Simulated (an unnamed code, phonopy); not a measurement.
# KF (Carobbiite): energy less the reference against volume, fitted and tested on a withheld row

System: KF (Carobbiite), 1 K and 1 F in the cell, space group Fm-3m. From the study “Grüneisen parameters and expansion of KF (Carobbiite, Fm-3m)”.

Method: DFT LDA, scalar-relativistic, plane waves, PAW (unnamed code). Settings shared by all rows: cutoff 420 eV.

Computed values, one withheld:

```csv
volume (Å³/atom),energy less the reference (meV/atom)
16.679,2.251
16.937,0.564
17.195,0.000
17.453,0.573
17.711,?
18.055,5.320
```

**Question.** Choose a law, fit it, and give the withheld energy less the reference (volume = 17.711 Å³/atom).

**Law.** Energy against volume follows the Birch–Murnaghan form, which is a polynomial in the Eulerian strain: second order (which fixes B′ at 4), a parabola in t = (V/17.453)^(−2/3) − 1. In symbols, E = c0 + c1 t + c2 t², with energy less the reference in meV/atom.

**Fit.** Least squares on 5 rows gives c0 = 0.53231, c1 = -100.738 and c2 = 5090.74.

```csv
volume (Å³/atom),t,computed,fit,computed − fit
16.679,0.030703,2.251,2.2382,0.0128
16.937,0.020209,0.564,0.5756,-0.0116
17.195,0.0099781,0.000,0.0340,-0.0340
17.453,0,0.573,0.5323,0.0407
18.055,-0.022354,5.320,5.3280,-0.0080
```

The slope vanishes at t = 0.009894, so the minimum lies at V = 17.453 × (1 + t)^(−3/2) = 17.2 Å³/atom. There B = V d²E/dV² = (4/9)(1 + t)² (d²E/dt²) / V = 43 GPa.

**Prediction.** At volume = 17.711 Å³/atom, t = -0.0097352, so the law predicts 1.9955 meV/atom. The computed value is 1.948 meV/atom, 0.0475 below the prediction. The row lies between fitted rows, so this is an interpolation. The miss is 1.9 times the rms residual of the fit, 0.0252.

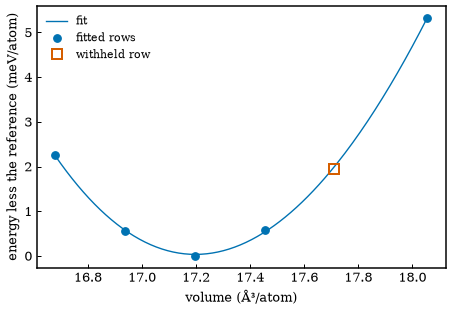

The rows, the fitted law and the withheld row.

Wall times in the study that this comes from, which may hold more runs than are used here (unnamed code, LDA, KF, 2 atoms, cutoff 420 eV), all on 4 threads of Arm Neoverse V1, shared host:

| run | k-mesh | q-mesh | runs | wall time |
| --- | --- | --- | --- | --- |
| SCF | 6×6×6 | – | 1 | 0.28 s |
| cell relaxation | 8×8×8 | – | 3 | 0.65 to 2.3 s each |
| DFPT phonons | 8×8×8 | 4×4×4 | 6 | 45 to 49 s each |
| SCF | 8×8×8 | – | 5 | 0.33 to 0.45 s each |

[Logs are printed without paths, hosts, clocks, repeated set-up lines and the standing remarks that a program may print on its own settings, such as how far it seeks lower states.]

[Hosts, paths, dates, database ids (printed as entryN), source tags and the programs' standing remarks are cut or masked in the printed files.]

[A step with changed settings may run another functional than the one named; its input shows which.]
